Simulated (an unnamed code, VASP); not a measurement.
# P: VASP beside the unnamed code

One calculation is typed for both programs; each brings its own data sets and cutoff. How far apart do they land? The cell comes out of the VASP series on this material, whose earlier steps may have relaxed, scaled or displaced it; both programs get it as it stands.

Calculated with the unnamed code; plane waves, with VASP 6.6.1 beside it; single point at r2SCAN with rVV10.

## Step 1: The starting structure

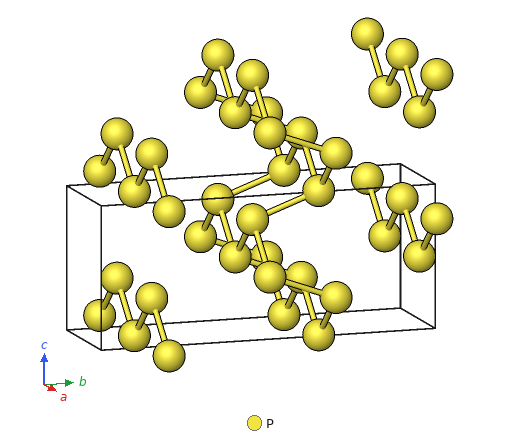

The starting structure, seen slightly off an axis (phosphorus yellow). 2×1×2 cells are drawn. This picture shows the conventional cell, with its axes. Some periodic images of atoms are drawn too.

## Step 2: VASP: single point, r2SCAN with rVV10

A single point gives forces, pressure and levels at one fixed geometry, so differences don't come from the geometry; what else differs is listed under the comparison.

Lines of VASP's logs that name or quote its potential files are left out.

Input file INCAR:

```
SYSTEM = P
PREC = Accurate
ENCUT = 400
EDIFF = 1E-06
NELM = 100
ISMEAR = 0
SIGMA = 0.05
LREAL = .FALSE.
ALGO = Normal
METAGGA = R2SCAN
LUSE_VDW = .TRUE.
IVDW_NL = 2
BPARAM = 11.95
CPARAM = 0.0093
LASPH = .TRUE.
NBANDS = 42
LORBIT = 11
LWAVE = .FALSE.
LCHARG = .FALSE.
KPAR = 4
LOPTICS = .TRUE.
NEDOS = 1500
CSHIFT = 0.1
```

Input file POSCAR:

```
P
1.0
    1.6519655040     -5.3287980838      0.0000000000
    1.6519655040      5.3287980838      0.0000000000
    0.0000000000      0.0000000000      4.4524799763
P
4
Direct
    0.9010063699      0.0989936301      0.0855836695
    0.5989936301      0.4010063699      0.5855836695
    0.0989936301      0.9010063699      0.9144163305
    0.4010063699      0.5989936301      0.4144163305
```

Input file KPOINTS:

```
Automatic mesh
0
Gamma
9 9 7
0 0 0
```

Potentials, in the order of the species: P (PBE family, release 64).

The run is started by

```bash
$ mpirun -np 4 vasp_std
```

Numbers of over 12 decimals in the logs are rounded to 6 here.

The program printed:

```text
[banner, memory and clock lines left out]
running    4 mpi-ranks, on    1 nodes
 distrk:  each k-point on    1 cores,    4 groups
 distr:  one band on    1 cores,    1 groups

 POSCAR found type information on POSCAR P
 POSCAR found :  1 types and       4 ions
|                                                                             |
|               ----> ADVICE to this user running VASP <----                  |
|                                                                             |
|     You have switched on vdW-DFT.                                           |
|     This routine was written and supplied by Jiri Klimes. We recommend      |
|     that you carefully read and cite the following publications:            |
|       J. Klimes, D.R. Bowler, A. Michelides                                 |
|          J. Phys.: Cond Matt. 22 022201 (2010)                              |
|       J. Klimes, D.R. Bowler, A. Michelides                                 |
|          Phys. Rev. B. 83, 195131 (2011)                                    |
|     and references therein.                                                 |
|                                                                             |

|                                                                             |
|               ----> ADVICE to this user running VASP <----                  |
|                                                                             |
|     You enforced a specific xc type in the INCAR file but a different       |
|     [... a line on the potential file left out ...]
|     I HOPE YOU KNOW WHAT YOU ARE DOING!                                     |
|                                                                             |

 LDA part: xc-table for (None), standard interpolation
 POSCAR, INCAR and KPOINTS ok, starting setup
 FFT: planning ... GRIDC
 FFT: planning ... GRID_SOFT
 FFT: planning ... GRID
 WAVECAR not read
 entering main loop
       N       E                     dE             d eps       ncg     rms          rms(c)
Total rVV10 correction in eV:      0.2809215    23.2262588
Total rVV10 correction in eV:      0.2809215    23.2262588
Total rVV10 correction in eV:      0.2809215    23.2262588
Total rVV10 correction in eV:      0.2809215    23.2262588
DAV:   1     0.295218122631E+02    0.29522E+02   -0.61702E+03  8400   0.335E+02
DAV:   2    -0.369020611588E+02   -0.66424E+02   -0.62892E+02 10582   0.884E+01
DAV:   3    -0.394032033550E+02   -0.25011E+01   -0.24700E+01 10454   0.145E+01
DAV:   4    -0.394174247178E+02   -0.14221E-01   -0.14218E-01 10142   0.126E+00
DAV:   5    -0.394175115343E+02   -0.86816E-04   -0.86814E-04 10480   0.100E-01    0.115E+01
Total rVV10 correction in eV:      0.2906611    23.2262589
Total rVV10 correction in eV:      0.2906611    23.2262589
Total rVV10 correction in eV:      0.2906611    23.2262589
Total rVV10 correction in eV:      0.2906611    23.2262589
DAV:   6    -0.355687464596E+02    0.38488E+01   -0.31587E-01  8868   0.191E+00    0.760E+00
Total rVV10 correction in eV:      0.3207700    23.2262589
Total rVV10 correction in eV:      0.3207700    23.2262589
Total rVV10 correction in eV:      0.3207700    23.2262589
Total rVV10 correction in eV:      0.3207700    23.2262589
DAV:   7    -0.355895860202E+02   -0.20840E-01   -0.89481E-02  9314   0.106E+00    0.898E-01
Total rVV10 correction in eV:      0.3164944    23.2262589
Total rVV10 correction in eV:      0.3164944    23.2262589
Total rVV10 correction in eV:      0.3164944    23.2262589
Total rVV10 correction in eV:      0.3164944    23.2262589
DAV:   8    -0.355865102117E+02    0.30758E-02   -0.84037E-03 10184   0.291E-01    0.303E-01
Total rVV10 correction in eV:      0.3173143    23.2262589
Total rVV10 correction in eV:      0.3173143    23.2262589
Total rVV10 correction in eV:      0.3173143    23.2262589
Total rVV10 correction in eV:      0.3173143    23.2262589
DAV:   9    -0.355866917972E+02   -0.18159E-03   -0.36645E-04 10202   0.671E-02    0.795E-02
Total rVV10 correction in eV:      0.3172023    23.2262589
Total rVV10 correction in eV:      0.3172023    23.2262589
Total rVV10 correction in eV:      0.3172023    23.2262589
Total rVV10 correction in eV:      0.3172023    23.2262589
DAV:  10    -0.355867082770E+02   -0.16480E-04   -0.75592E-05 10494   0.271E-02    0.360E-02
Total rVV10 correction in eV:      0.3174759    23.2262589
Total rVV10 correction in eV:      0.3174759    23.2262589
Total rVV10 correction in eV:      0.3174759    23.2262589
Total rVV10 correction in eV:      0.3174759    23.2262589
DAV:  11    -0.355867152508E+02   -0.69738E-05   -0.12794E-05  9472   0.135E-02    0.109E-02
Total rVV10 correction in eV:      0.3174796    23.2262589
Total rVV10 correction in eV:      0.3174796    23.2262589
Total rVV10 correction in eV:      0.3174796    23.2262589
Total rVV10 correction in eV:      0.3174796    23.2262589
DAV:  12    -0.355867163018E+02   -0.10510E-05   -0.55555E-07  7380   0.231E-03    0.351E-03
Total rVV10 correction in eV:      0.3174942    23.2262589
Total rVV10 correction in eV:      0.3174942    23.2262589
Total rVV10 correction in eV:      0.3174942    23.2262589
Total rVV10 correction in eV:      0.3174942    23.2262589
DAV:  13    -0.355867172814E+02   -0.97964E-06   -0.90471E-08  5210   0.105E-03
Total rVV10 correction in eV:      0.3174912    23.2262589
Total rVV10 correction in eV:      0.3174912    23.2262589
Total rVV10 correction in eV:      0.3174912    23.2262589
Total rVV10 correction in eV:      0.3174912    23.2262589
Total rVV10 correction in eV:      0.3174934    23.2262589
Total rVV10 correction in eV:      0.3174934    23.2262589
Total rVV10 correction in eV:      0.3174934    23.2262589
Total rVV10 correction in eV:      0.3174934    23.2262589
   1 F= -.35586717E+02 E0= -.35586710E+02  d E =-.148455E-04
 optical routines
 imaginary and real dielectric function
 direction            1
 direction            2
 direction            3
```

Hardware: 4 MPI ranks of AMD EPYC 7R43 (Zen 3), shared host.

OUTCAR, selected parts (step 2):

```text
ion  position               nearest neighbor table
   1  0.901  0.099  0.086-   4 2.21   4 2.21   3 2.24
   2  0.599  0.401  0.586-   3 2.21   3 2.21   4 2.24
   3  0.099  0.901  0.914-   2 2.21   2 2.21   1 2.24
   4  0.401  0.599  0.414-   1 2.21   1 2.21   2 2.24

  LATTYP: Found a base centered orthorhombic cell.
 ALAT       =     3.3039310080
 B/A-ratio  =     3.2257320573
 C/A-ratio  =     1.3476310388

 Subroutine GETGRP returns: Found  8 space group operations
 (whereof  4 operations were pure point group operations)

The static configuration has the point symmetry C_2h.
 The point group associated with its full space group is D_2h.

 Found    100 irreducible k-points:

   k-points           NKPTS =    100   k-points in BZ     NKDIM =    100   number of bands    NBANDS=     42

   dimension x,y,z NGX =    36 NGY =   36 NGZ =   30
   dimension x,y,z NGXF=    72 NGYF=   72 NGZF=   60

   ENCUT  =  400.0 eV  29.40 Ry    5.42 a.u.   9.10  9.10  7.26*2*pi/ulx,y,z

   NELECT =      20.0000    total number of electrons

 k-points in reciprocal lattice and weights: Automatic mesh
   0.00000000  0.00000000  0.00000000       0.002
   0.11111111  0.00000000  0.00000000       0.007
   0.22222222 -0.00000000  0.00000000       0.007
   0.33333333 -0.00000000  0.00000000       0.007
   0.44444444 -0.00000000  0.00000000       0.007
   0.11111111  0.11111111  0.00000000       0.004
   0.22222222  0.11111111  0.00000000       0.007
   0.33333333  0.11111111  0.00000000       0.007
   0.44444444  0.11111111  0.00000000       0.007
[...]
0.44444444  0.44444444  0.42857143       0.007
  -0.44444444  0.44444444  0.42857143       0.007

 average (electrostatic) potential at core
       1 -86.3318       2 -86.3318       3 -86.3318       4 -86.3318

 E-fermi :   6.4286

 k-point     1 :       0.0000    0.0000    0.0000
  band No.  band energies     occupation
    ...
      6       1.3252      2.00000
      7       1.8643      2.00000
      8       3.2611      2.00000
      9       3.4234      2.00000
     10       4.8573      2.00000
     11       6.9705      0.00000
     12       7.4907      0.00000
     13       8.3388      0.00000
     14       9.3587      0.00000
     15      11.9526      0.00000
    ...

 k-point     2 :       0.1111    0.0000    0.0000
  band No.  band energies     occupation
    ...
      6       1.1305      2.00000
      7       1.2354      2.00000
      8       2.8795      2.00000
      9       3.3300      2.00000
     10       4.9736      2.00000
     11       7.1406      0.00000
     12       8.6391      0.00000
     13       8.6471      0.00000
     14       9.4938      0.00000
     15      11.1035      0.00000
    ...

 k-point     3 :       0.2222   -0.0000    0.0000
  band No.  band energies     occupation
    ...
      6       0.1492      2.00000
      7       1.5751      2.00000
      8       2.6167      2.00000
      9       3.4658      2.00000
     10       4.9952      2.00000
     11       7.2355      0.00000
     12       7.8540      0.00000
     13       9.3614      0.00000
     14       9.6311      0.00000
     15      10.6439      0.00000
    ...

  Total       -0.1429598      0.0391451      0.0773447      0.0000000      0.0000000      0.0000000
  in kB       -2.9218797      0.8000656      1.5808063      0.0000000      0.0000000      0.0000000
  external PRESSURE =      -0.1803359 kB  Pullay stress =       0.0000000 kB

  energy-cutoff  :      400.00
  volume of cell :       78.39
      direct lattice vectors                 reciprocal lattice vectors
     1.651965504 -5.328798084  0.000000000     0.302669758 -0.093829789  0.000000000
     1.651965504  5.328798084  0.000000000     0.302669758  0.093829789  0.000000000
     0.000000000  0.000000000  4.452479976     0.000000000  0.000000000  0.224593935

 POSITION                                       TOTAL-FORCE (eV/Angst)
 -----------------------------------------------------------------------------------
      1.65197     -4.27376      0.38106         0.000000     -0.000013     -0.009307
      1.65197     -1.05503      2.60730         0.000000      0.000013     -0.009307
      1.65197      4.27376      4.07142         0.000000      0.000013      0.009307
      1.65197      1.05503      1.84518         0.000000     -0.000013      0.009307
 -----------------------------------------------------------------------------------
    total drift:                               -0.000000     -0.000000     -0.000000

  FREE ENERGIE OF THE ION-ELECTRON SYSTEM (eV)
  ---------------------------------------------------
  free  energy   TOTEN  =       -35.5867172814 eV

  energy  without entropy=      -35.5867024359  energy(sigma->0) =      -35.58670986

 plasma frequency squared (from intraband transitions) (eV^2)
  --------------------------------------------------------------------------------------
       0.001       0.000       0.000
       0.000       0.139       0.000
       0.000       0.000       0.000

 total charge
# of ion       s       p       d       tot
------------------------------------------
    1        1.070   1.397   0.000   2.467
    2        1.070   1.397   0.000   2.467
    3        1.070   1.397   0.000   2.467
    4        1.070   1.397   0.000   2.467
--------------------------------------------------
tot          4.278   5.589   0.000   9.867

[... 3 further parts left out ...]
```

## Step 3: unnamed code: single point, r2SCAN with rVV10

The unnamed code runs on its default PAW (the set named soft_2) files.

The same cell, functional, mesh and smearing now go to the unnamed code, which takes its cutoff from its data sets.

Input file input.yaml:

```yaml
crystal:
  lattice:
    - [1.651965504, -5.3287980838, 0.0]
    - [1.651965504, 5.3287980838, 0.0]
    - [0.0, 0.0, 4.4524799763]
  atoms:
    - { symbol: P, position: [0.9010063699, 0.0989936301, 0.0855836695] }
    - { symbol: P, position: [0.5989936301, 0.4010063699, 0.5855836695] }
    - { symbol: P, position: [0.0989936301, 0.9010063699, 0.9144163305] }
    - { symbol: P, position: [0.4010063699, 0.5989936301, 0.4144163305] }
hamiltonian:
  xc: r2scan
  pseudopotentials: { kind: paw }
  dispersion: rvv10
kpoints:
  mp_grid: { grid: [9, 9, 7] }
scf:
  occupations: { method: gaussian, width: 0.05 }
  n_extra_bands: 5
output:
  forces: true
  stress: true
  eigenvalues: true
```

The run is started by

```bash
$ dft run input.yaml --threads 2 --pin off --max-ram 4608MiB --backend cpu --events-out ev --progress --plain --runs-dir out
```

The program printed:

```text
scf.n_extra_bands = 5 over 10 filled bands (N_el = 20.0): the run solves 15 bands
Engine: dft, aarch64-unknown-linux-gnu
Pseudopotentials: kind: paw
Pseudopotential: P, paw, valence charge 5, recommended cutoff 500 eV (meta_gga), P.paw
Functional definition: r2SCAN+rVV10
  parameter k0 = 0.174
  parameter k1 = 0.065
  parameter a1 = 4.9479
  exchange = r2scan_x(k0 = k0, k1 = k1, a1 = a1)
  correlation = r2scan_c + rvv10(11.95, 0.0093)
Crystal: 4 atoms, lattice volume = 78.390 Å³
Basis set: ecut = 500 eV, 1965 PW (Γ), exchange–correlation on 192×192×160 points (64 copies of the dense FFT grid, shifted against one another)
Bands: 15, of which v1, the nominal top of the filled ones, is band 10 counted from 1 (9 counted from 0)
Symmetry: 8 space group operations
Space group: Cmce (ITA 64), of the structure as read, at distance tolerance 4.3e-5 Å
k-points: 100 of 567
Non-local potential: P, projectors of the file, l = 0: 2, l = 1: 2, l = 2: 2
PAW form: soft (Blöchl's): semilocal exchange-correlation on the pseudo side does not see the compensation charge
rVV10 density: all electrons in the spheres
PAW frozen core: P, regenerated for the run's functional (the file was generated under x = pbe(κ = 0.804, μ = 0.219515), c = pbe(β = 0.066725))
PAW one-centre angular grid: P, 302 points (default); XC on 160 Gauss nodes
Initial density: superposition of atomic densities (neutral atoms: chi_scale 0, normalization atom), corrected by the library's trained network
Initial wavefunctions: pseudopotential atomic-orbital guess
Functional: x = r2scan, c = r2scan + rvv10(b = 11.95, C = 0.0093); τ floored in thin density (d = 2e-4 eV/Å³)
SCF iter   1: F=—  HF=-3034.638179 eV  |F-HF|=—  |Δ(HF+E_count)|=         —  Δρ=4.74e-3  dr2=2.28e-2  dr2_τ=3.31e-2  ethr=1.77e-3  ⟨swp⟩=7.6  Hψ=10951  notcnv=0
preconditioner: auto → none  [insulator: Δε(μ)=0.116 eV  Ē_g=9.903 eV  σ=0.050 eV  W_gap=0.90  n_scr=12 (ndim 8)  ℏωp=18.8 eV  f_vac=0.000  D(μ)=0.04/eV (n_scr^D=0)  ε∞_Penn≈4.6]
SCF iter   2: F=—  HF=-3034.668365 eV  |F-HF|=—  |Δ(HF+E_count)|=   3.02e-2  Δρ=2.34e-3  dr2=3.85e-3  dr2_τ=1.70e-4  ethr=1.14e-4  ⟨swp⟩=3.2  Hψ=3938  notcnv=0  defer=96
SCF iter   3: F=—  HF=-3034.668028 eV  |F-HF|=—  |Δ(HF+E_count)|=   3.36e-4  Δρ=1.12e-3  dr2=7.87e-4  dr2_τ=3.05e-5  ethr=1.93e-5  ⟨swp⟩=2.0  Hψ=2104  notcnv=0  defer=96
SCF iter   4: F=—  HF=-3034.667992 eV  |F-HF|=—  |Δ(HF+E_count)|=   3.63e-5  Δρ=2.69e-4  dr2=3.59e-5  dr2_τ=2.19e-6  ethr=3.94e-6  ⟨swp⟩=2.0  Hψ=2120  notcnv=0  defer=96
SCF iter   5: F=—  HF=-3034.668014 eV  |F-HF|=—  |Δ(HF+E_count)|=   2.21e-5  Δρ=5.69e-5  dr2=1.79e-6  dr2_τ=7.18e-8  ethr=1.79e-7  ⟨swp⟩=2.5  Hψ=2685  notcnv=0  defer=96
SCF iter   6: F=-3034.668015 eV  HF=-3034.668015 eV  |F-HF|=3.10e-9  |Δ(HF+E_count)|=   1.09e-6  Δρ=7.23e-6  dr2=4.37e-8  dr2_τ=9.52e-10  ethr=5.00e-10  ⟨swp⟩=9.9  Hψ=10126  notcnv=0
SCF 1 converged in 6 iterations: F = -3034.668015 eV  dr2 = 4.37e-8
  greatest PAW one-centre occupation: 0.805 electrons in one spin orbital (limit 2), on the P atom at site 3 (counted from 0), in its partial waves of l = 0
SCF converged after 6 iterations
Free energy (F): -3034.668015 eV
Harris-Foulkes:  -3034.668015 eV  (|F-HF|=3.10e-9)
Internal energy: -3034.667987 eV  (E = F + TS)
E sigma→0 (E₀):  -3034.668001 eV
Entropy (-TS):   -0.000028 eV (-0.007 meV/atom)
Fermi energy:    7.457105 eV
--- Per-component energies (eV) ---
  E_band       = 1.794190
  E_kinetic    = 280.118833
  E_local      = -301.779121  (includes V_loc(G=0)·N_el)
  E_nonlocal   = 133.165171
  E_hartree    = 84.779316
  E_xc         = -231.054725
  E_vxc        = -259.925400  (∫ρ·V_xc dr)
  E_paw        = -2303.047481  (= ΣΔE_a)
  E_vpaw       = -31.351513  (= ΣTr[D̂ρ^β])
  E_aug_tail   = 0.000002  (compensation charges beyond the density's cutoff)
  E_vtau       = 12.009493  (kinetic-family band-sum trace: ∫τ·v_τ [+ j·A + Jᵃ·Aᵃ] dr)
  E_ewald      = -696.486615
  E_core_change = -0.363369  (= ΣΔE_core)
  E_smearing   = -0.000028  (= −TS)
  E_closure    = -0.000000  (closes the sum)
  Σ components = -3034.668015   (vs F -3034.668015, Δ=0.00e0)
--- Forces (eV/Å), atoms counted from 1 ---
  atom   1  P      0.00000000     0.05451526    -0.08408317
  atom   2  P      0.00000000    -0.05451526    -0.08408317
  atom   3  P      0.00000000    -0.05451526     0.08408317
  atom   4  P      0.00000000     0.05451526     0.08408317
  max |Σ_I F_I| component: 1.39e-17 eV/Å
--- Stress (GPa, compression-positive) ---
        0.319560       0.000000       0.000000
        0.000000       0.591454       0.000000
        0.000000       0.000000       0.789508
  P = ⅓ Tr σ = 0.5668 GPa (5.668 kbar)
--- Band table (eV; the first three rows and the last of 100) ---
  k-point 0: bands = [... 6 lower, 2.8941, 4.3012, 4.4646, 5.8973, 7.9723, 8.4782, 9.3241, 10.3582, ... 1 higher]
  k-point 1: bands = [... 6 lower, 2.9792, 4.4153, 5.0886, 5.1560, 8.4256, 8.9601, 9.1720, 10.1766, ... 1 higher]
  k-point 2: bands = [... 6 lower, 3.6813, 4.0428, 4.2474, 6.1511, 8.7784, 8.7879, 9.9291, 10.2756, ... 1 higher]
  k-point 99: bands = [... 6 lower, 3.9508, 4.4838, 5.0503, 5.9672, 8.6987, 8.8998, 9.9108, 10.2688, ... 1 higher]
```

Elapsed: 22 s, on 2 threads of Arm Neoverse N1, shared host; peak memory 0.83 GiB.

In the SCF lines HF is the Harris–Foulkes energy and dr2 the Hartree energy of the density residual, in eV; the loop may stop once dr2 is under the threshold and the program's other checks hold. Hψ counts applications of the Hamiltonian.

The run ends at a pressure of 0.57 GPa, with forces up to 0.10 eV/Å.

## Step 4: Side by side

Known differences besides the PAW data sets themselves: VASP keeps PBE cores, the unnamed code makes them for the functional; the cutoff is 500 eV in the unnamed code and 400 eV in VASP. Total energies have different zeros and are not compared.

The two programs side by side:

```csv
quantity,unnamed code,VASP,difference
pressure (GPa),0.57,-0.02,+0.58
gap on the k mesh (eV),0.141,0.162,-0.020
```

At this near-relaxed geometry the largest component of a force difference is 75 meV/Å.

## Step 5: Further runs

The difference is large enough to ask for its cause, so further runs change the set-up of one program at a time, as the table lists.

```csv
run,r.m.s. force difference (meV/Å)
as above,53
"cores kept as stored, as VASP does",47
The unnamed code's larger PAW set (cutoff 510 eV),54
```

Wall times of the further runs, in the table's order: the unnamed code 27 s and the unnamed code 25 s, on 2 threads of Arm Neoverse N1, shared host.

## Step 6: What came out

```
r.m.s. force difference (single point, r2SCAN with rVV10) : 53 meV/Å
difference in pressure (single point, r2SCAN with rVV10)  : 0.58 GPa
```

The r.m.s. force difference is 53 meV/Å (single point, r2SCAN with rVV10), beyond the 12 meV/Å picked in this series as the mark of a large difference. For single point, r2SCAN with rVV10: no further run halves the r.m.s. force difference; only the unnamed code's side was varied. 2 further runs on this material are not shown. Differences of this kind measure data sets and numerical settings, not the functional's error against experiment.

[Lines on the potential files, build, host, timing and source positions are cut from VASP's logs without a mark.]

[Logs are printed without paths, hosts, clocks, repeated set-up lines and the standing remarks that a program may print on its own settings, such as how far it seeks lower states.]

[Hosts, paths, dates, database ids (printed as entryN), source tags and the programs' standing remarks are cut or masked in the printed files.]
